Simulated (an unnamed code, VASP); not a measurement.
## Cross-check of GaP between VASP and the unnamed code

One calculation is typed for both programs; each brings its own data sets and cutoff. How far apart do they land?

Method: plane waves, with VASP 6.6.1 beside it; zone-centre phonons at PBE, in the unnamed code.

### 1. Starting point

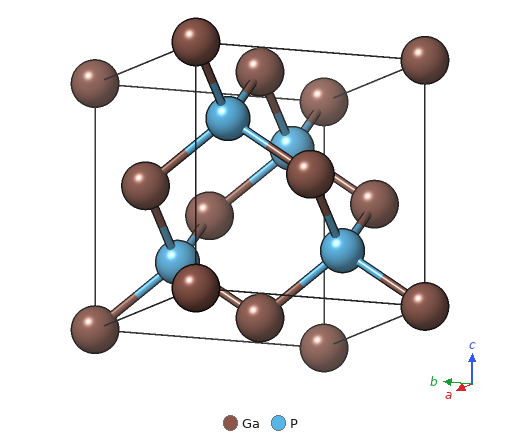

The starting structure, seen from a free direction (gallium brown, phosphorus blue). This picture shows the conventional cell, with its axes. Bonds to atoms that aren't drawn are left out. Some periodic images of atoms are drawn too.

### 2. The unnamed code: zone-centre phonons, PBE

The unnamed code runs on its default PAW (the set named soft_2) files.

Second derivatives magnify differences that forces hide, and they need a tight electronic threshold.

input.yaml reads:

```yaml
crystal:
  lattice:
    - [0.0, 2.7516506864, 2.7516506864]
    - [2.7516506864, 0.0, 2.7516506864]
    - [2.7516506864, 2.7516506864, 0.0]
  atoms:
    - { symbol: Ga, position: [0.0, 0.0, 0.0] }
    - { symbol: P, position: [0.75, 0.75, 0.75] }
hamiltonian:
  xc: pbe
  pseudopotentials: { kind: paw }
kpoints:
  mp_grid: { grid: [8, 8, 8] }
scf:
  occupations: { method: fixed }
phonons:
  method: dfpt
  qpoints: [[0, 0, 0]]
  dielectric: true
  rigid_motions: translations
```

Run with:

```
$ dft run input.yaml --threads 4 --pin off --max-ram 9216MiB --backend cpu --events-out ev --progress --plain --runs-dir out
```

Numbers of over 12 decimals in the logs are rounded to 6 here.

Output:

```text
Engine: dft, x86_64-unknown-linux-gnu
Pseudopotentials: kind: paw
Pseudopotential: Ga, paw, valence charge 13, recommended cutoff 420 eV (normal), Ga.paw
Pseudopotential: P, paw, valence charge 5, recommended cutoff 420 eV (normal), P.paw
Functional definition: PBE
  parameter kappa = 0.804
  parameter beta = 0.066725
  exchange = pbe_x(kappa = kappa, mu = beta*pi^2/3)
  correlation = pbe_c(beta = beta)
Crystal: 2 atoms, lattice volume = 41.669 Å³
Basis set: ecut = 420 eV, 869 PW (Γ), exchange–correlation on 54×54×54 points (8 copies of the dense FFT grid, shifted against one another)
Bands: 13, of which v1, the nominal top of the filled ones, is band 9 counted from 1 (8 counted from 0)
Symmetry: 24 space group operations
k-points: 95 of 512 (irreducible under 4 space group operations, time reversal used)
Non-local potential: Ga, projectors of the file, l = 0: 2, l = 1: 2, l = 2: 3, l = 3: 1
Non-local potential: P, projectors of the file, l = 0: 2, l = 1: 2, l = 2: 2
PAW form: soft (Blöchl's): semilocal exchange-correlation on the pseudo side does not see the compensation charge
PAW one-centre angular grid: Ga, 590 points (default); XC on 64 Gauss nodes
PAW one-centre angular grid: P, 110 points (default); XC on 64 Gauss nodes
Initial density: superposition of atomic densities (neutral atoms: chi_scale 0, normalization atom), corrected by the library's trained network
Initial wavefunctions: pseudopotential atomic-orbital guess
Functional: x = pbe(κ = 0.804, μ = 0.219515), c = pbe(β = 0.066725)
SCF iter   1: F=—  HF=-4539.558277 eV  |F-HF|=—  |Δ(HF+E_count)|=         —  Δρ=1.57e-3  dr2=1.43e-3  ethr=1.77e-3  ⟨swp⟩=5.0  Hψ=6519  notcnv=0  defer=172
preconditioner: auto → none  [insulator: Δε(μ)=1.577 eV  Ē_g=15.389 eV  n_scr=14 (ndim 8)  ℏωp=24.4 eV  f_vac=0.016  ε∞_Penn≈3.5]
SCF iter   2: F=—  HF=-4539.557498 eV  |F-HF|=—  |Δ(HF+E_count)|=   7.78e-4  Δρ=1.19e-3  dr2=4.31e-4  ethr=7.92e-6  ⟨swp⟩=2.8  Hψ=3199  notcnv=0  defer=188
SCF iter   3: F=—  HF=-4539.557328 eV  |F-HF|=—  |Δ(HF+E_count)|=   1.70e-4  Δρ=3.64e-4  dr2=5.19e-5  ethr=2.40e-6  ⟨swp⟩=2.0  Hψ=2294  notcnv=0  defer=176
SCF iter   4: F=—  HF=-4539.557377 eV  |F-HF|=—  |Δ(HF+E_count)|=   4.82e-5  Δρ=1.09e-4  dr2=3.80e-6  ethr=2.89e-7  ⟨swp⟩=2.9  Hψ=2268  notcnv=0  defer=168
SCF iter   5: F=—  HF=-4539.557379 eV  |F-HF|=—  |Δ(HF+E_count)|=   2.56e-6  Δρ=2.97e-5  dr2=3.59e-7  ethr=2.11e-8  ⟨swp⟩=2.0  Hψ=2074  notcnv=0  defer=152
SCF iter   6: F=—  HF=-4539.557379 eV  |F-HF|=—  |Δ(HF+E_count)|=   2.40e-7  Δρ=9.62e-6  dr2=2.37e-8  ethr=1.99e-9  ⟨swp⟩=2.0  Hψ=2090  notcnv=0  defer=151
SCF iter   7: F=—  HF=-4539.557379 eV  |F-HF|=—  |Δ(HF+E_count)|=   3.61e-8  Δρ=2.32e-6  dr2=1.08e-9  ethr=1.32e-10  ⟨swp⟩=2.2  Hψ=2073  notcnv=0  defer=152
SCF iter   8: F=-4539.557379 eV  HF=-4539.557379 eV  |F-HF|=5.28e-11  |Δ(HF+E_count)|=  8.13e-10  Δρ=4.76e-7  dr2=4.91e-11  ethr=1.00e-12  ⟨swp⟩=10.0  Hψ=9886  notcnv=0
SCF 1 converged in 8 iterations: F = -4539.557379 eV  dr2 = 4.91e-11
  greatest PAW one-centre occupation: 0.994 electrons in one spin orbital (limit 2), on the Ga atom at site 0 (counted from 0), in its partial waves of l = 2
DFPT response loops at Γ: preconditioner auto → none (the input reference at scf.mixing.eps_inf says where Resta's filter doesn't serve); β = 0.50; Broyden in place of MSR1
── the response to a field inside a basis, on 10×10×10 k-points: an SCF that follows is theirs, and a resumed run solves both again ──
Bands: 10, of which v1, the nominal top of the filled ones, is band 9 counted from 1 (8 counted from 0)
k-points: 110
Initial density: handed on by an earlier stage of this run
Initial wavefunctions: pseudopotential atomic-orbital guess (no wavefunctions were taken with the density)
Eigensolver: Dense (110 Hₖ)
SCF iter   1: F=—  HF=-4539.558498 eV  |F-HF|=—  |Δ(HF+E_count)|=         —  Δρ=1.82e-4  dr2=1.02e-5  ethr=1.00e-1
preconditioner: auto → none  [insulator: Δε(μ)=1.642 eV  Ē_g=13.062 eV  n_scr=14 (ndim 8)  ℏωp=24.4 eV  f_vac=0.011  ε∞_Penn≈4.5]
SCF iter   2: F=—  HF=-4539.558495 eV  |F-HF|=—  |Δ(HF+E_count)|=   2.59e-6  Δρ=1.37e-4  dr2=3.42e-6  ethr=5.67e-8
SCF iter   3: F=—  HF=-4539.558496 eV  |F-HF|=—  |Δ(HF+E_count)|=   7.59e-7  Δρ=1.59e-5  dr2=9.51e-8  ethr=1.90e-8
SCF iter   4: F=-4539.558496 eV  HF=-4539.558496 eV  |F-HF|=5.51e-8  |Δ(HF+E_count)|=   1.34e-7  Δρ=9.60e-6  dr2=3.80e-8  ethr=5.29e-10
SCF 1 converged in 4 iterations: F = -4539.558496 eV  dr2 = 3.80e-8
DFPT response loops at Γ: mixed as the last ones told, above
WARN: field response: ε∞ stands inside a basis, on 10×10×10 points; the force constants stand on the 8×8×8 k-mesh, whose period is 10.53 times the interband length at k = (0.0000, 0.0000, 0.0000), direct gap 1.591 eV, under 14: take them and everything formed from them as unconverged, and compare with a denser kpoints.mp_grid
SCF converged after 8 iterations
Free energy (F): -4539.557379 eV
Harris-Foulkes:  -4539.557379 eV  (|F-HF|=5.28e-11)
Internal energy: -4539.557379 eV  (E = F + TS)
E sigma→0 (E₀):  -4539.557379 eV
Fermi energy:    6.725559 eV
--- Per-component energies (eV) ---
  E_band       = -63.501267
  E_kinetic    = 185.420443
  E_local      = -2219.788755  (includes V_loc(G=0)·N_el)
  E_nonlocal   = 458.829795
  E_hartree    = 1024.909699
  E_xc         = -130.327696
  E_vxc        = -118.431933  (∫ρ·V_xc dr)
  E_paw        = -2558.549993  (= ΣΔE_a)
  E_vpaw       = -419.349720  (= ΣTr[D̂ρ^β])
  E_aug_tail   = -0.000088  (compensation charges beyond the density's cutoff)
  E_ewald      = -1300.050784
  E_smearing   = -0.000000  (= −TS)
  E_closure    = 0.000000  (closes the sum)
  Σ components = -4539.557379   (vs F -4539.557379, Δ=0.00e0)
--- Band table (eV; the first three rows and the last of 95) ---
  k-point 0: bands = [... 5 lower, -5.5526, 6.7256, 6.7256, 6.7256, 8.3162, 10.6173, 10.6173, 10.6173]
  k-point 1: bands = [... 5 lower, -5.3579, 5.1008, 6.5064, 6.5064, 9.0166, 10.9538, 10.9538, 11.1312]
  k-point 2: bands = [... 5 lower, -4.8064, 2.9129, 6.0902, 6.0902, 8.7820, 11.4500, 11.4500, 12.9257]
  k-point 94: bands = [... 5 lower, -2.6371, 0.3006, 3.2858, 3.4432, 11.4202, 11.4617, 12.7424, 12.8755]
--- Phonons (Γ-DFPT): 2 representative perturbations + reference, on 95 of 512 k-points (Σ response iterations 6) ---
  k mesh reduced under 4 symmetry operations, with k and −k counted as one. Each operation leaves every solved perturbation unchanged. A smaller set is not considered because the run solves the response to a homogeneous field
  ASR residual: 9.256e-5 → 0.000e0 eV/Å²; symmetrization residual: 3.391e-6 eV/Å²
  ASR residual per site (eV/Å²): 8.80e-6 9.26e-5
  Γ frequencies (cm⁻¹): 0.00 0.00 0.00 345.30 345.30 345.30
  ε∞ (high-frequency dielectric tensor):
       10.613637    -0.000000     0.000000
       -0.000000    10.613637     0.000000
        0.000000     0.000000    10.613637
  ε⁰ (static dielectric tensor: ions relaxed, cell fixed):
       12.838025    -0.000000     0.000000
       -0.000000    12.838025     0.000000
        0.000000     0.000000    12.838025
  ε⁰ − ε∞ (ionic part):
        2.224388    -0.000000     0.000000
       -0.000000     2.224388     0.000000
        0.000000     0.000000     2.224388
  softest optical mode at Γ: 345.30 cm⁻¹; the repairs (sum rule, projections) moved no ω² at Γ by more than (1.00 cm⁻¹)²
  Born effective charges Z* (e; rows j = field, columns β = displacement):
    site 0:
         2.19467   -0.00000    0.00000
        -0.00000    2.19467    0.00000
         0.00000    0.00000    2.19467
    site 1:
        -2.19467    0.00000   -0.00000
         0.00000   -2.19467   -0.00000
        -0.00000   -0.00000   -2.19467
  Z* charge neutrality: 3.458e-4 e pre-enforcement
  solved inside a basis spanned on kpoints, on 10×10×10 k-points transformed towards the longest dipole: ε∞ is read to err by 2.9e-2, Z* by 1.4e-2 e (field_mesh: kpoints solves on kpoints); Z* is corrected for what the basis lacks
  optical modes at Γ without the LO–TO term, one row a degenerate level:
      ω (cm⁻¹)  modes    IR ((D/Å)²/amu)
        345.30      3            15.5442
  optical modes at Γ + LO–TO along q̂ = [1.0000, 0.0000, 0.0000]:
      ω (cm⁻¹)  modes    IR ((D/Å)²/amu)
        345.30      2            10.3628
        379.76      1             5.1814
  optical modes at Γ + LO–TO along q̂ = [0.0000, 1.0000, 0.0000]:
      ω (cm⁻¹)  modes    IR ((D/Å)²/amu)
        345.30      2            10.3628
        379.76      1             5.1814
  optical modes at Γ + LO–TO along q̂ = [0.0000, 0.0000, 1.0000]:
      ω (cm⁻¹)  modes    IR ((D/Å)²/amu)
        345.30      2            10.3628
        379.76      1             5.1814
--- Phonons (arbitrary-q DFPT): 1 explicit q-point ---
  q = [0, 0, 0] (of the zone-centre solve; hermiticity 7.21e-7, symmetrization 9.82e-14): -0.00 0.00 0.00 345.30 345.30 345.30
  sum rule: each row above includes the acoustic sum rule's correction from the zone centre's row sums; it moved no ω² by more than (0.90 cm⁻¹)²
```

Elapsed: 13 s, on 4 threads of Intel Xeon 6975P-C (Granite Rapids), shared host; peak memory 0.65 GiB.

Reading the cycles: dr2 is the Hartree energy of the density residual (eV), the measure of convergence; HF is the Harris–Foulkes estimate of the energy, which meets the free energy F at convergence.

(Continued in part 2 of 2.)

[Lines on the potential files, build, host, timing and source positions are cut from VASP's logs without a mark.]

[Logs are printed without paths, hosts, clocks, repeated set-up lines and the standing remarks that a program may print on its own settings, such as how far it seeks lower states.]

[Hosts, paths, dates, database ids (printed as entryN), source tags and the programs' standing remarks are cut or masked in the printed files.]
